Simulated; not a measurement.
Single-point calculation, with input and output: HfAu$_{9}$

The run: single-point calculation of HfAu$_{9}$ (C2/m, 10 atoms in the cell). Method and program: DFT PBEsol, scalar-relativistic, plane waves, PAW, no spin polarisation.

The structure derives from a Materials Project entry.

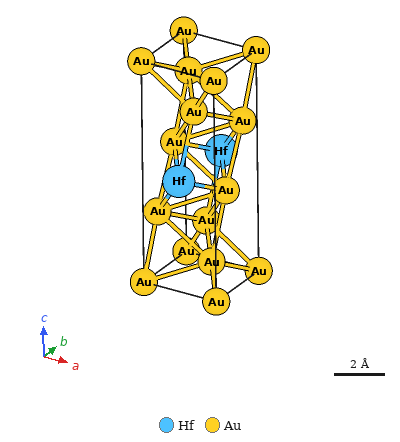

Figure 1. The input geometry (ball-and-stick view of the cell of the calculation, seen slightly off an axis). Near neighbours in the crystal (not all of them lie inside the picture): Hf has 12 Au at 2.90 to 2.93 Å; Au has 12 Au at 2.89 to 3.00 Å; Au has 9 Au at 2.89 to 2.96 Å and 3 Hf at 2.90 to 2.93 Å; Au has 11 Au at 2.84 to 3.04 Å and 1 Hf at 2.91 Å; Au has 10 Au at 2.84 to 3.04 Å and 2 Hf at 2.91 Å.

**Results in brief**

- outcome: converged
- space group (tolerance 0.01 Å): C2/m (12)
- electrons treated: 197
- free energy: −132663.9142 eV
- Fermi energy: 20.243 eV
- gap on the k-point mesh: none (metallic)
- pressure: −4.46 GPa
- largest force (length of the vector): 0.078 eV/Å
- hardware: 2 threads of Intel Xeon @ 2.70GHz, 189 GiB of memory available, shared host
- wall time: 1.8 min (CPU time 3.5 min)
- peak memory: 1.7 GiB

**Notes**

Spin–orbit coupling is left out, which matters for Au and Hf.

**Input file**
```yaml
crystal:
  lattice:
    - [0.0, -4.08282318, 0.0]
    - [-4.630236893, 2.04141159, 0.0]
    - [0.3376519236, 0.0, -9.3945610164]
  atoms:
    - { symbol: Hf, position: [0.5, 0.0, 0.5] }
    - { symbol: Au, position: [0.0, 0.0, 0.0] }
    - { symbol: Au, position: [0.70165648, 0.40331296, 0.09868402] }
    - { symbol: Au, position: [0.20277093, 0.40554186, 0.59694843] }
    - { symbol: Au, position: [0.79722907, 0.59445814, 0.40305157] }
    - { symbol: Au, position: [0.29834352, 0.59668704, 0.90131598] }
    - { symbol: Au, position: [0.39993494, 0.79986988, 0.20270922] }
    - { symbol: Au, position: [0.90833217, 0.81666434, 0.69772156] }
    - { symbol: Au, position: [0.09166783, 0.18333566, 0.30227844] }
    - { symbol: Au, position: [0.60006506, 0.20013012, 0.79729078] }
basis:
  ecutwfc: 420
  fft_grid_basis: typed
kpoints:
  mp_grid: { grid: [10, 10, 4] }
hamiltonian:
  xc: pbesol
scf:
  occupations: { method: gaussian, width: 0.05 }
output:
  forces: true
  stress: true
  eigenvalues: true
  bader: true
  write_density: true
  volumetric_format: npy
```

Command:
```bash
dft run input.yaml --threads 2 --pin off --max-ram 4096MiB --backend cpu --events-out ev --progress --plain --runs-dir out
```

**Log**
```
Engine: dft, x86_64-unknown-linux-gnu
Pseudopotentials: kind: paw
Pseudopotential: Hf, paw, valence charge 26, recommended cutoff 420 eV (normal), Hf.paw
Pseudopotential: Au, paw, valence charge 19, recommended cutoff 420 eV (normal), Au.paw
Functional definition: PBEsol
  exchange = pbesol_x
  correlation = pbesol_c
Crystal: 10 atoms, lattice volume = 177.599 Å³
Basis set: ecut = 420 eV, 3501 PW (Γ), exchange–correlation on 60×72×128 points (8 copies of the dense FFT grid, shifted against one another)
Bands: 119, of which v1, the nominal top of the filled ones, is band 99 counted from 1 (98 counted from 0)
Symmetry: 4 space group operations
Space group: C2/m (ITA 12), of the structure as read, at distance tolerance 5.6e-5 Å
k-points: 117 of 400
Non-local potential: Hf, projectors of the file, l = 0: 3, l = 1: 2, l = 2: 2, l = 3: 3
Non-local potential: Au, projectors of the file, l = 0: 3, l = 1: 2, l = 2: 2, l = 3: 1
PAW form: soft (Blöchl's): semilocal exchange-correlation on the pseudo side does not see the compensation charge
PAW frozen core: Hf, regenerated for the run's functional, and the local potential with it (the file was generated under x = pbe(κ = 0.804, μ = 0.2195149727645171), c = pbe(β = 0.06672455060314922))
PAW frozen core: Au, regenerated for the run's functional, and the local potential with it (the file was generated under x = pbe(κ = 0.804, μ = 0.2195149727645171), c = pbe(β = 0.06672455060314922))
PAW one-centre angular grid: Hf, 590 points (default); XC on 64 Gauss nodes
PAW one-centre angular grid: Au, 590 points (default); XC on 64 Gauss nodes
Initial density: superposition of atomic densities (neutral atoms: chi_scale 0, normalization atom), corrected by the library's trained network
Initial wavefunctions: pseudopotential atomic-orbital guess
Functional: x = pbesol(κ = 0.804, μ = 0.12345679012345678), c = pbesol(β = 0.046)
SCF iter   1: F=—  HF=-132663.931436 eV  |F-HF|=—  |Δ(HF+E_count)|=         —  Δρ=6.14e-3  dr2=1.02e-1  ethr=1.77e-3  ⟨swp⟩=4.6  Hψ=41828  notcnv=0  defer=700
preconditioner: auto → Kerker (q_TF=auto, 2.776 Å⁻¹)  [metal: Δε(μ)=0.011 eV  Ē_g=10.552 eV  σ=0.050 eV  W_gap=0.13  n_scr=66 (ndim 8)  ℏωp=30.1 eV  f_vac=0.000  D(μ)=3.05/eV (n_scr^D=14)]
SCF iter   2: F=—  HF=-132663.920533 eV  |F-HF|=—  |Δ(HF+E_count)|=   1.09e-2  Δρ=2.77e-3  dr2=3.74e-2  ethr=5.19e-5  ⟨swp⟩=2.5  Hψ=21900  notcnv=0  defer=975
SCF iter   3: F=—  HF=-132663.915563 eV  |F-HF|=—  |Δ(HF+E_count)|=   4.97e-3  Δρ=8.48e-4  dr2=1.15e-2  ethr=1.90e-5  ⟨swp⟩=1.8  Hψ=15212  notcnv=0  defer=975
SCF iter   4: F=—  HF=-132663.914379 eV  |F-HF|=—  |Δ(HF+E_count)|=   1.18e-3  Δρ=3.45e-4  dr2=5.74e-4  ethr=5.82e-6  ⟨swp⟩=2.0  Hψ=19083  notcnv=0  defer=975
SCF iter   5: F=—  HF=-132663.914302 eV  |F-HF|=—  |Δ(HF+E_count)|=   7.71e-5  Δρ=1.87e-4  dr2=2.35e-4  ethr=2.92e-7  ⟨swp⟩=3.0  Hψ=23535  notcnv=0  defer=975
SCF iter   6: F=—  HF=-132663.914173 eV  |F-HF|=—  |Δ(HF+E_count)|=   1.28e-4  Δρ=8.62e-5  dr2=2.31e-5  ethr=1.19e-7  ⟨swp⟩=2.2  Hψ=22694  notcnv=0  defer=975
SCF iter   7: F=—  HF=-132663.914174 eV  |F-HF|=—  |Δ(HF+E_count)|=   1.01e-6  Δρ=2.53e-5  dr2=1.30e-6  ethr=1.17e-8  ⟨swp⟩=2.0  Hψ=19856  notcnv=0  defer=995
SCF iter   8: F=—  HF=-132663.914174 eV  |F-HF|=—  |Δ(HF+E_count)|=   1.44e-8  Δρ=9.47e-6  dr2=2.22e-7  ethr=6.59e-10  ⟨swp⟩=2.0  Hψ=22864  notcnv=0  defer=995
SCF iter   9: F=-132663.914174 eV  HF=-132663.914174 eV  |F-HF|=2.00e-8  |Δ(HF+E_count)|=   7.36e-8  Δρ=3.34e-6  dr2=1.99e-8  ethr=5.08e-11  ⟨swp⟩=9.8  Hψ=60876  notcnv=0
SCF 1 converged in 9 iterations: F = -132663.914174 eV  dr2 = 1.99e-8
  greatest PAW one-centre occupation: 1.001 electrons in one spin orbital (limit 2), on the Au atom at site 8 (counted from 0), in its partial waves of l = 0
```

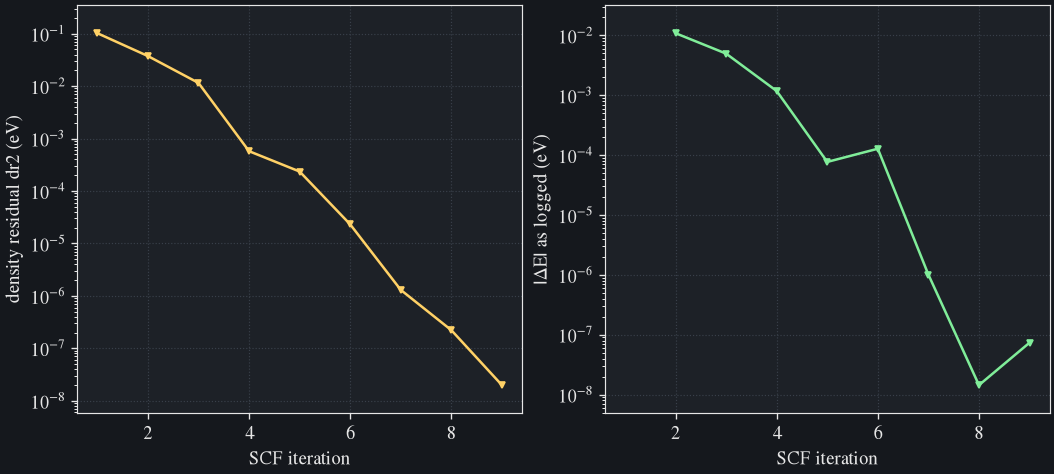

Figure 2. Convergence of the self-consistent field: density residual dr2 and size of the energy change against the SCF iteration. The residual falls at every step.

```
SCF converged after 9 iterations
Free energy (F): -132663.914174 eV
Harris-Foulkes:  -132663.914174 eV  (|F-HF|=2.00e-8)
Internal energy: -132663.910330 eV  (E = F + TS)
E sigma→0 (E₀):  -132663.912252 eV
Entropy (-TS):   -0.003844 eV (-0.384 meV/atom)
Fermi energy:    20.243189 eV
--- Per-component energies (eV) ---
  E_band       = -1937.424374
  E_kinetic    = 5857.023230
  E_local      = -20891.383112  (includes V_loc(G=0)·N_el)
  E_nonlocal   = -546.867809
  E_hartree    = 9113.028211
  E_xc         = -2336.434228
  E_vxc        = -2736.788545  (∫ρ·V_xc dr)
  E_paw        = -92893.848996  (= ΣΔE_a)
  E_vpaw       = -1845.495133  (= ΣTr[D̂ρ^β])
  E_aug_tail   = 0.012438  (compensation charges beyond the density's cutoff)
  E_ewald      = -30969.476467
  E_core_change = 4.036403  (= ΣΔE_core)
  E_smearing   = -0.003844  (= −TS)
  E_closure    = 0.000000  (closes the sum)
  Σ components = -132663.914174   (vs F -132663.914174, Δ=0.00e0)
--- Forces (eV/Å), atoms counted from 1 ---
  atom   1  Hf     0.00000000     0.00000000     0.00000000
  atom   2  Au     0.00000000     0.00000000     0.00000000
  atom   3  Au    -0.01388132     0.00000000    -0.00290568
  atom   4  Au     0.00073225    -0.00000000    -0.02257065
  atom   5  Au    -0.00073225     0.00000000     0.02257065
  atom   6  Au     0.01388132    -0.00000000     0.00290568
  atom   7  Au     0.06573003    -0.00000000     0.04288346
  atom   8  Au     0.03009911    -0.00000000    -0.06376544
  atom   9  Au    -0.03009911     0.00000000     0.06376544
  atom  10  Au    -0.06573003     0.00000000    -0.04288346
  max |Σ_I F_I| component: 6.94e-18 eV/Å
--- Stress (GPa, compression-positive) ---
       -4.346797      -0.000000       0.081376
       -0.000000      -4.375986      -0.000000
        0.081376      -0.000000      -4.667900
  P = ⅓ Tr σ = -4.4636 GPa (-44.636 kbar)
--- Band table (eV; the first three rows and the last of 117) ---
  k-point 0: bands = ["-85.8672", "-85.8633", "-85.6789", "-85.6788", "-85.3170", "-85.3169", "-85.1015", "-85.0981", "-85.0129", "-42.6542", "-37.3049", "-37.3034", "-37.2807", "-37.2297", "-37.2112", "-37.1741", "-37.0994", "-37.0989", "-37.0677", "-37.0662", "-37.0203", "-37.0177", "-36.7790", "-36.7747", "-36.6936", "-36.6935", "-36.6722", "-36.6719", "-36.5255", "-36.5210", "-36.5178", "-36.4938", "-36.4824", "-36.4808", "-36.4122", "-36.3995", "-36.3819", "-11.3195", "-11.2912", "-11.2557", "7.3661", "7.3670", "7.3745", "7.3781", "7.3846", "7.3880", "7.3904", "10.5205", "12.4670", "12.5791", "13.2984", "13.6100", "14.0333", "14.2730", "14.3311", "14.3646", "14.3974", "14.4777", "14.5402", "14.5839", "14.6622", "14.6999", "14.7627", "14.7752", "14.7844", "15.0598", "15.1109", "15.2155", "15.3781", "15.3988", "15.4552", "15.6569", "15.6982", "15.7978", "16.0002", "16.1801", "16.2309", "16.3266", "16.4650", "16.6630", "16.6766", "16.7372", "16.8288", "16.9752", "17.0798", "17.0948", "17.3138", "17.5496", "17.6943", "17.7355", "17.8241", "17.8502", "18.0028", "18.1190", "18.5134", "19.3942", "20.7041", "21.1455", "21.4005", "21.5292", "21.6810", "21.7148", "22.5006", "22.7377", "22.8034", "23.9540", "25.1126", "26.1733", "26.7200", "26.7662", "26.8172", "27.0448", "27.1220", "27.4407", "27.5921", "28.1951", "28.9148", "29.0479", "29.3127"]
  k-point 1: bands = ["-85.8672", "-85.8633", "-85.6789", "-85.6788", "-85.3170", "-85.3169", "-85.1015", "-85.0981", "-85.0129", "-42.6542", "-37.3049", "-37.3034", "-37.2807", "-37.2297", "-37.2112", "-37.1741", "-37.0994", "-37.0989", "-37.0676", "-37.0664", "-37.0207", "-37.0173", "-36.7790", "-36.7748", "-36.6935", "-36.6935", "-36.6722", "-36.6719", "-36.5254", "-36.5210", "-36.5178", "-36.4937", "-36.4824", "-36.4808", "-36.4122", "-36.3995", "-36.3819", "-11.3195", "-11.2912", "-11.2557", "7.3661", "7.3670", "7.3745", "7.3781", "7.3846", "7.3880", "7.3904", "10.6568", "11.7314", "13.3266", "13.3881", "13.6761", "13.9347", "14.0890", "14.2603", "14.2631", "14.3633", "14.4396", "14.4819", "14.6356", "14.6650", "14.7135", "14.8217", "14.8366", "14.8521", "15.0607", "15.1272", "15.1683", "15.3640", "15.3824", "15.6136", "15.6219", "15.8000", "15.8620", "16.0009", "16.0761", "16.3038", "16.3808", "16.4729", "16.6320", "16.6946", "16.7940", "16.8474", "16.9575", "17.0476", "17.1222", "17.2628", "17.4212", "17.5731", "17.7292", "17.8071", "17.9623", "18.1021", "18.1725", "18.5297", "19.1049", "20.1465", "21.1421", "21.5449", "21.5805", "21.7120", "21.9863", "22.3395", "22.4925", "23.2895", "24.5675", "24.7856", "26.3694", "26.4523", "26.7446", "26.7899", "27.1101", "27.3326", "27.4699", "27.8377", "27.8419", "28.2683", "29.1136", "29.3784"]
  k-point 2: bands = ["-85.8672", "-85.8633", "-85.6789", "-85.6788", "-85.3170", "-85.3169", "-85.1015", "-85.0981", "-85.0129", "-42.6542", "-37.3050", "-37.3034", "-37.2807", "-37.2297", "-37.2112", "-37.1741", "-37.0993", "-37.0989", "-37.0673", "-37.0668", "-37.0210", "-37.0170", "-36.7789", "-36.7748", "-36.6935", "-36.6935", "-36.6723", "-36.6718", "-36.5254", "-36.5210", "-36.5178", "-36.4937", "-36.4825", "-36.4808", "-36.4122", "-36.3995", "-36.3819", "-11.3195", "-11.2912", "-11.2557", "7.3661", "7.3670", "7.3745", "7.3781", "7.3846", "7.3880", "7.3904", "10.9631", "11.1957", "13.5024", "13.7159", "13.8023", "13.8981", "14.0164", "14.1137", "14.1431", "14.2977", "14.3374", "14.4104", "14.5120", "14.6453", "14.8454", "14.9104", "14.9196", "14.9889", "15.0068", "15.1206", "15.2667", "15.3044", "15.4682", "15.5678", "15.5905", "15.7033", "15.9128", "16.0171", "16.1752", "16.2999", "16.4283", "16.4345", "16.5819", "16.7747", "16.8359", "16.9602", "17.0176", "17.0856", "17.0960", "17.2155", "17.3774", "17.5001", "17.6044", "17.8172", "17.9012", "18.0949", "18.2660", "18.5455", "19.0025", "19.6676", "21.1582", "21.5599", "21.6979", "21.8814", "21.9067", "22.1474", "22.4854", "24.0904", "24.1011", "25.5271", "25.9694", "26.5415", "26.6540", "26.9817", "27.0708", "27.1659", "27.3753", "27.5285", "27.9934", "28.2025", "29.3050", "29.5231"]
  k-point 116: bands = ["-85.8652", "-85.8652", "-85.6788", "-85.6788", "-85.3169", "-85.3169", "-85.0998", "-85.0998", "-85.0130", "-42.6540", "-37.3072", "-37.3043", "-37.2653", "-37.2645", "-37.1850", "-37.1840", "-37.1000", "-37.0998", "-37.0673", "-37.0664", "-37.0199", "-37.0183", "-36.7781", "-36.7766", "-36.6962", "-36.6936", "-36.6738", "-36.6699", "-36.5433", "-36.5253", "-36.5009", "-36.4917", "-36.4772", "-36.4745", "-36.4133", "-36.3970", "-36.3878", "-11.3196", "-11.2872", "-11.2847", "7.3667", "7.3673", "7.3734", "7.3826", "7.3833", "7.3871", "7.3881", "13.0462", "13.2623", "13.3194", "13.3489", "13.5454", "13.7641", "13.8773", "13.9262", "14.2981", "14.4100", "14.5644", "14.8530", "14.8675", "15.0033", "15.1016", "15.1224", "15.1567", "15.2465", "15.3437", "15.4353", "15.4620", "15.5060", "15.5551", "15.7248", "15.7579", "15.8258", "15.8633", "15.9285", "16.0666", "16.1545", "16.2003", "16.2568", "16.3273", "16.3729", "16.4535", "16.7602", "16.8569", "16.9362", "17.0076", "17.0471", "17.1981", "17.3122", "17.3575", "17.5826", "17.7830", "18.0126", "18.1110", "18.2173", "18.6094", "19.0079", "19.5072", "19.5729", "20.3697", "21.2107", "21.3700", "22.0543", "22.2478", "22.8056", "23.1804", "23.9106", "24.2646", "25.1552", "25.3589", "26.1447", "26.1772", "26.9835", "27.2202", "27.8407", "28.2935", "29.7421", "30.5501", "30.6408"]
--- Bader charges: 10 sites ---
  site symbol  charge [e]  shift [e]
     0     Hf      1.8515     0.0003
     1     Au     -0.0243     0.0000
     2     Au     -0.0358     0.0000
     3     Au     -0.4237     0.0001
     4     Au     -0.4237     0.0001
     5     Au     -0.0358     0.0000
     6     Au     -0.1561     0.0000
     7     Au     -0.2980     0.0000
     8     Au     -0.2980     0.0000
     9     Au     -0.1561     0.0000
  estimated error of the sums over rays = 5.0e-4 e
```

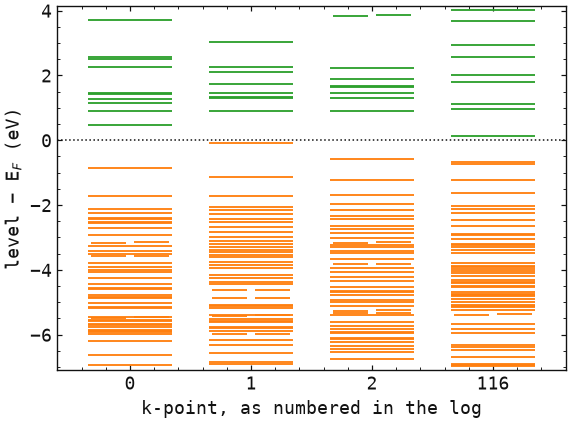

Figure 3. Kohn–Sham levels near the Fermi level (dotted) at the few k-points that the log prints; levels within 0.02 eV of each other stand side by side. The system is metallic on the full mesh.
